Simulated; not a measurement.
**Band-structure calculation of ScAgF$_{2}$**

ScAgF$_{2}$ (P4/mmm, 4 atoms in the cell), computed with DFT PBE, scalar-relativistic, plane waves, PAW, no spin polarisation.

The structure was made by a generator, so it may or may not be a known phase. Figures and captions count atoms from 1; the log counts them from 0 in places.

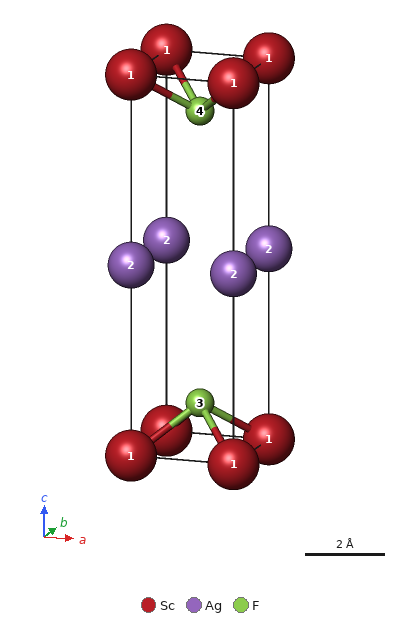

*The input geometry (ball-and-stick view of the cell of the calculation, seen slightly off an axis; atoms are numbered from 1 in the order of the input).*

**Input file**
```yaml
crystal:
  lattice:
    - [2.759262365, 0.0, 0.0]
    - [0.0, 2.759262365, 0.0]
    - [0.0, 0.0, 10.0037465894]
  atoms:
    - { symbol: Sc, position: [0.0, 0.0, 0.0] }
    - { symbol: Ag, position: [0.0, 0.0, 0.5] }
    - { symbol: F, position: [0.5, 0.5, 0.1172607543] }
    - { symbol: F, position: [0.5, 0.5, 0.8827392457] }
basis:
  ecutwfc: 420
kpoints:
  mp_grid: { grid: [16, 16, 6] }
  band_path:
    path:
      - [[0.0, 0.0, 0.0], [0.0, 0.5, 0.0], [0.5, 0.5, 0.0], [0.0, 0.0, 0.0], [0.0, 0.0, 0.5], [0.0, 0.5, 0.5], [0.5, 0.5, 0.5], [0.0, 0.0, 0.5]]
      - [[0.0, 0.5, 0.0], [0.0, 0.5, 0.5]]
      - [[0.5, 0.5, 0.0], [0.5, 0.5, 0.5]]
    npoints: 14
hamiltonian:
  xc: pbe
scf:
  occupations: { method: gaussian, width: 0.1 }
  n_extra_bands: 10
output:
  forces: true
  stress: true
  eigenvalues: true
  populations: true
  dos: { projected: true, de: 0.02, nscf_kmesh: { grid: [20, 20, 8] } }
  bader: true
  write_density: true
  write_potential: true
  elf: true
  volumetric_format: npy
```

Hardware: 1 thread of Intel Xeon (Sapphire Rapids), 16 GiB of memory available, shared host.

Command:
```bash
dft run input.yaml --threads 1 --pin off --max-ram 2560MiB --backend cpu --events-out ev --progress --plain --runs-dir out
```

**The program's output**
```
scf.n_extra_bands = 10 over 22 filled bands (N_el = 44.0): the run solves 32 bands
Engine: dft, x86_64-unknown-linux-gnu
Pseudopotentials: kind: paw
Pseudopotential: Sc, paw, valence charge 11, recommended cutoff 420 eV (normal), Sc.paw
Pseudopotential: Ag, paw, valence charge 19, recommended cutoff 420 eV (normal), Ag.paw
Pseudopotential: F, paw, valence charge 7, recommended cutoff 420 eV (normal), F.paw
Functional definition: PBE
  parameter kappa = 0.804
  parameter beta = 0.06672455060314922
  exchange = pbe_x(kappa = kappa, mu = beta*pi^2/3)
  correlation = pbe_c(beta = beta)
Crystal: 4 atoms, lattice volume = 76.164 Å³
Basis set: ecut = 420 eV, 1533 PW (Γ), exchange–correlation on 40×40×144 points (8 copies of the dense FFT grid, shifted against one another)
Bands: 32, of which v1, the nominal top of the filled ones, is band 22 counted from 1 (21 counted from 0)
Symmetry: 16 space group operations
Space group: P4/mmm (ITA 123), of the structure as read, at distance tolerance 4.2e-5 Å
k-points: 180 of 1536
Non-local potential: Sc, projectors of the file, l = 0: 3, l = 1: 2, l = 2: 3, l = 3: 1
Non-local potential: Ag, projectors of the file, l = 0: 3, l = 1: 2, l = 2: 2, l = 3: 1
Non-local potential: F, projectors of the file, l = 0: 2, l = 1: 2, l = 2: 1
PAW form: soft (Blöchl's): semilocal exchange-correlation on the pseudo side does not see the compensation charge
PAW one-centre angular grid: Sc, 590 points (default); XC on 64 Gauss nodes
PAW one-centre angular grid: Ag, 590 points (default); XC on 64 Gauss nodes
PAW one-centre angular grid: F, 110 points (default); XC on 64 Gauss nodes
Initial density: superposition of atomic densities (neutral atoms: chi_scale 0, normalization atom), corrected by the library's trained network
Initial wavefunctions: pseudopotential atomic-orbital guess
Functional: x = pbe(κ = 0.804, μ = 0.2195149727645171), c = pbe(β = 0.06672455060314922)
SCF iter   1: F=—  HF=-11346.135768 eV  |F-HF|=—  |Δ(HF+E_count)|=         —  Δρ=7.78e-3  dr2=2.77e-1  ethr=1.77e-3  ⟨swp⟩=5.8  Hψ=23421  notcnv=0  defer=149
preconditioner: auto → LDOS  [insulator: Δε(μ)=0.127 eV  Ē_g=13.145 eV  σ=0.100 eV  W_gap=0.61  n_scr=18 (ndim 8)  ℏωp=22.5 eV  f_vac=0.280  D(μ)=1.14/eV (n_scr^D=4)  ε∞_Penn≈3.9  β→1.0]
SCF iter   2: F=—  HF=-11346.116685 eV  |F-HF|=—  |Δ(HF+E_count)|=   1.91e-2  Δρ=5.44e-3  dr2=1.55e-1  ethr=6.30e-4  ⟨swp⟩=2.0  Hψ=8276  notcnv=0  defer=523
SCF iter   3: F=—  HF=-11346.110057 eV  |F-HF|=—  |Δ(HF+E_count)|=   6.63e-3  Δρ=2.32e-3  dr2=2.11e-2  ethr=3.52e-4  ⟨swp⟩=1.4  Hψ=5888  notcnv=0  defer=523
SCF iter   4: F=—  HF=-11346.107889 eV  |F-HF|=—  |Δ(HF+E_count)|=   2.17e-3  Δρ=1.23e-3  dr2=8.20e-3  ethr=4.79e-5  ⟨swp⟩=1.2  Hψ=6727  notcnv=0  defer=483
SCF iter   5: F=—  HF=-11346.107173 eV  |F-HF|=—  |Δ(HF+E_count)|=   7.16e-4  Δρ=3.26e-4  dr2=8.02e-5  ethr=1.86e-5  ⟨swp⟩=1.0  Hψ=5224  notcnv=0  defer=483
SCF iter   6: F=—  HF=-11346.107017 eV  |F-HF|=—  |Δ(HF+E_count)|=   1.56e-4  Δρ=9.08e-5  dr2=4.48e-6  ethr=1.82e-7  ⟨swp⟩=2.2  Hψ=7854  notcnv=0  defer=483
SCF iter   7: F=—  HF=-11346.107021 eV  |F-HF|=—  |Δ(HF+E_count)|=   4.38e-6  Δρ=6.98e-5  dr2=2.99e-5  ethr=1.02e-8  ⟨swp⟩=2.1  Hψ=7871  notcnv=0  defer=483
SCF iter   8: F=—  HF=-11346.107020 eV  |F-HF|=—  |Δ(HF+E_count)|=   1.39e-6  Δρ=1.65e-5  dr2=1.12e-6  ethr=1.02e-8  ⟨swp⟩=1.3  Hψ=5284  notcnv=0  defer=483
SCF iter   9: F=-11346.107020 eV  HF=-11346.107020 eV  |F-HF|=1.37e-8  |Δ(HF+E_count)|=   2.69e-9  Δρ=3.19e-6  dr2=2.37e-8  ethr=2.27e-10  ⟨swp⟩=13.0  Hψ=36743  notcnv=0
SCF 1 converged in 9 iterations: F = -11346.107020 eV  dr2 = 2.37e-8
  greatest PAW one-centre occupation: 1.000 electrons in one spin orbital (limit 2), on the Ag atom at site 1 (counted from 0), in its partial waves of l = 0
NSCF: frozen V_eff on 129 k-points
NSCF: frozen V_eff on 330 k-points
SCF converged after 9 iterations
Free energy (F): -11346.107020 eV
Harris-Foulkes:  -11346.107020 eV  (|F-HF|=1.37e-8)
Internal energy: -11346.098432 eV  (E = F + TS)
E sigma→0 (E₀):  -11346.102726 eV
Entropy (-TS):   -0.008588 eV (-2.147 meV/atom)
Fermi energy:    7.388421 eV
--- Per-component energies (eV) ---
  E_band       = -689.943076
  E_kinetic    = 1206.631244
  E_local      = -6310.647351  (includes V_loc(G=0)·N_el)
  E_nonlocal   = 311.691796
  E_hartree    = 2667.411806
  E_xc         = -449.405305
  E_vxc        = -569.289345  (∫ρ·V_xc dr)
  E_paw        = -5260.507578  (= ΣΔE_a)
  E_vpaw       = -663.156298  (= ΣTr[D̂ρ^β])
  E_aug_tail   = 0.004406  (compensation charges beyond the density's cutoff)
  E_ewald      = -3511.277450
  E_smearing   = -0.008588  (= −TS)
  E_closure    = 0.000000  (closes the sum)
  Σ components = -11346.107020   (vs F -11346.107020, Δ=0.00e0)
--- Forces (eV/Å), atoms counted from 1 ---
  atom   1  Sc    -0.00000000     0.00000000     0.00000000
  atom   2  Ag     0.00000000     0.00000000     0.00000000
  atom   3  F     -0.00000000     0.00000000     0.00096192
  atom   4  F     -0.00000000     0.00000000    -0.00096192
  max |Σ_I F_I| component: 1.36e-20 eV/Å
--- Stress (GPa, compression-positive) ---
       -0.005226       0.000000       0.000000
        0.000000      -0.005226       0.000000
        0.000000       0.000000       0.037036
  P = ⅓ Tr σ = 0.0089 GPa (0.089 kbar)
--- Band table (eV; the first three rows and the last of 180) ---
  k-point 0: bands = ["-83.6715", "-47.1168", "-47.1168", "-47.1029", "-43.2577", "-22.3868", "-21.3505", "-21.3505", "-18.9274", "-17.9042", "-1.4058", "0.6167", "0.6167", "0.7414", "0.7414", "1.1350", "2.3261", "2.3344", "4.4373", "4.6776", "4.6776", "5.1128", "5.5859", "8.3067", "8.6557", "9.9283", "10.7747", "10.7747", "10.8303", "13.4143", "15.0342", "19.7992"]
  k-point 1: bands = ["-83.6715", "-47.1168", "-47.1168", "-47.1029", "-43.2577", "-22.3868", "-21.3505", "-21.3505", "-18.9274", "-17.9042", "-1.4052", "0.6168", "0.6168", "0.7417", "0.7417", "1.1316", "2.3278", "2.3344", "4.4462", "4.6776", "4.6776", "5.1128", "5.5859", "8.3051", "8.5568", "10.1202", "10.7747", "10.7747", "10.8303", "13.0376", "15.4929", "19.3756"]
  k-point 2: bands = ["-83.6715", "-47.1168", "-47.1168", "-47.1029", "-43.2577", "-22.3868", "-21.3505", "-21.3505", "-18.9274", "-17.9042", "-1.4042", "0.6168", "0.6168", "0.7417", "0.7417", "1.1246", "2.3311", "2.3344", "4.4642", "4.6776", "4.6776", "5.1128", "5.5859", "8.2961", "8.4072", "10.5244", "10.7747", "10.7747", "10.8303", "12.4253", "16.3747", "18.4818"]
  k-point 179: bands = ["-83.6490", "-47.2489", "-47.2489", "-47.0772", "-42.9689", "-22.1936", "-22.1936", "-21.8005", "-18.5329", "-17.9315", "-1.1917", "-1.1917", "-0.9347", "-0.5807", "-0.5807", "1.5876", "2.4590", "3.5800", "3.5800", "4.6364", "5.8465", "9.3178", "9.7860", "10.1792", "10.1792", "12.1054", "13.3643", "13.3643", "15.9215", "17.0259", "17.8363", "18.1502"]
--- Löwdin populations: 4 sites ---
  site symbol       q [e]
     0     Sc      9.9759
     1     Ag     18.9825
     2      F      7.4631
     3      F      7.4631
  spilling = 0.002624 (of n_electrons = 44.000000)
--- Bader charges: 4 sites ---
  site symbol  charge [e]  shift [e]
     0     Sc      1.5930     0.0008
     1     Ag     -0.0265     0.0000
     2      F     -0.7833     0.0004
     3      F     -0.7833     0.0004
  estimated error of the sums over rays = 1.6e-4 e
```

**File bader_charges.tsv**
```
# site	symbol	x_ang	y_ang	z_ang	partial_charge_e	electrons	volume_ang3	relative_density_drop	shared_charge_e	partial_wave_shift_e
# quadrature_error_electrons = 1.6e-4
0	Sc	0.0000	0.0000	0.0000	1.59305	19.40695	10.15	-	1.59305	0.00075
1	Ag	0.0000	0.0000	5.0019	-0.02654	47.02654	33.76	-	-0.02654	0.00000
2	F	1.3796	1.3796	1.1730	-0.78325	9.78325	15.68	-	-0.78325	0.00038
3	F	1.3796	1.3796	8.8307	-0.78326	9.78326	15.68	-	-0.78326	0.00038
```

**File populations.tsv**
```
# site	symbol	l	j	q
# orbitals = lowdin
# n_electrons = 44.000000
# spilling = 0.002624
0	Sc	0_3S	-	1.946346
0	Sc	0_4S	-	0.303613
0	Sc	1_3P	-	5.977155
0	Sc	2_3D	-	1.748747
1	Ag	0_4S	-	1.995075
1	Ag	0_5S	-	1.066349
1	Ag	1_4P	-	5.997824
1	Ag	2_4D	-	9.923223
2	F	0_2S	-	1.878572
2	F	1_2P	-	5.584524
3	F	0_2S	-	1.878572
3	F	1_2P	-	5.584524
```

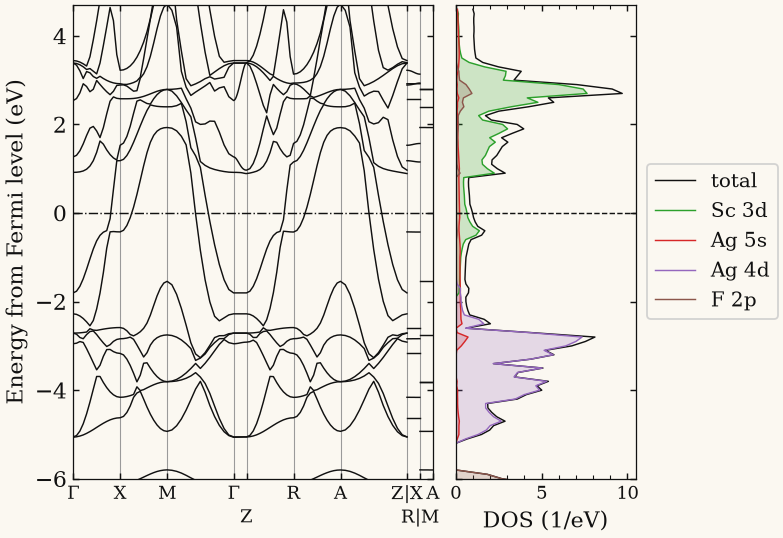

*Band structure along Γ–X–M–Γ–Z–R–A–Z|X–R|M–A and density of states (projected on Löwdin-orthogonalised atomic shells), with energies from the Fermi level.*

Bands cross the Fermi level: a metal at this level of theory.

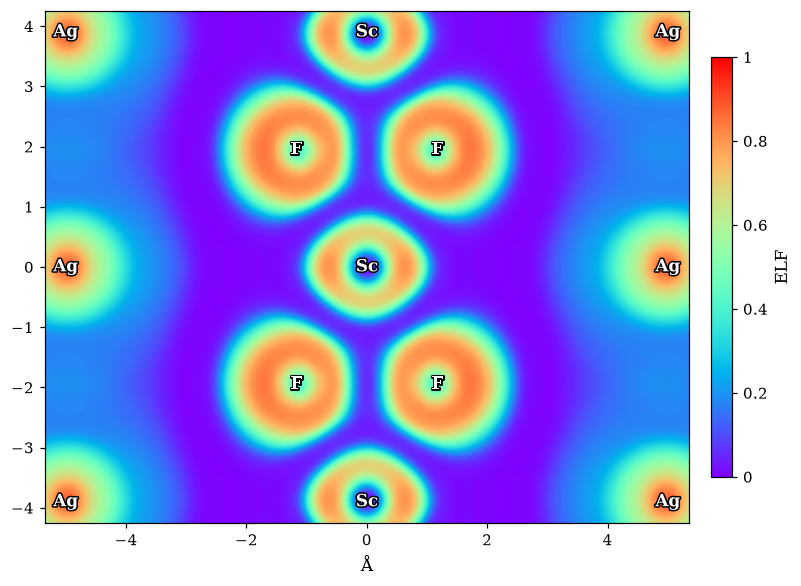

*Electron localisation function on the (11̄0) plane of the conventional cell.*

Sc–F (2.28 Å): the ELF is about 0.05 at the midpoint; a polar contact without a shared pair, in a metal. The strong features right at Sc and Ag lie inside the PAW spheres (semicore, d or f shells) and say nothing about bonding. The fields are those of the smooth PAW valence density.

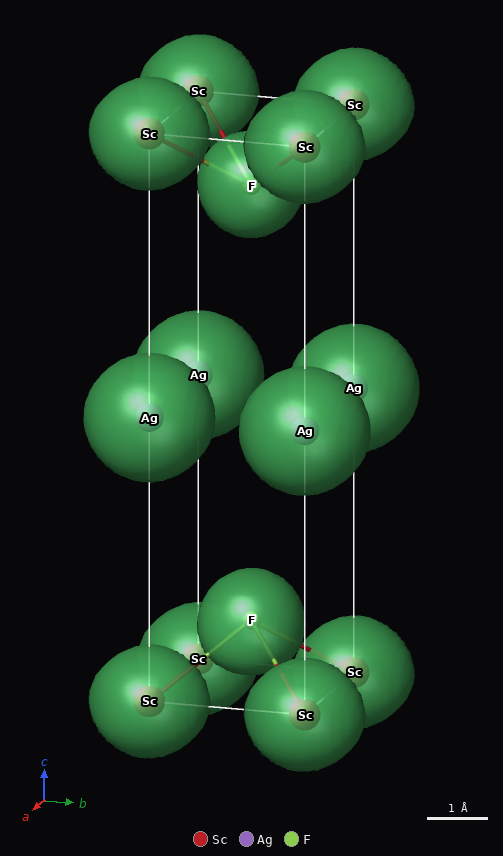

*Isosurface of the valence electron density at 0.4 e/Å³ (green), seen slightly off an axis. Sticks mark near contacts. The outline is the cell set on symmetry axes.*

At this value the density breaks into separate islands; it holds about 85 % of the electrons treated as valence (semicore included). It is pinched off along the Sc–F (2.28 Å) and Ag–Ag (2.76 Å) contacts. On the grid the lowest density along these lines, outside the cores, is 0.27 e/Å³ (Sc–F, 2.28 Å) and 0.26 e/Å³ (Ag–Ag, 2.76 Å).

**Summary**

| quantity | value |
| --- | --- |
| outcome | converged |
| space group (tolerance 0.01 Å) | P4/mmm (123) |
| electrons treated | 44 |
| free energy | −11346.1070 eV |
| Fermi energy | 7.388 eV |
| gap on the k-point mesh | none (metallic) |
| pressure | 0.01 GPa |
| largest force (length of the vector) | 0.001 eV/Å |
| wall time | 48 s |
| peak memory | 0.8 GiB |
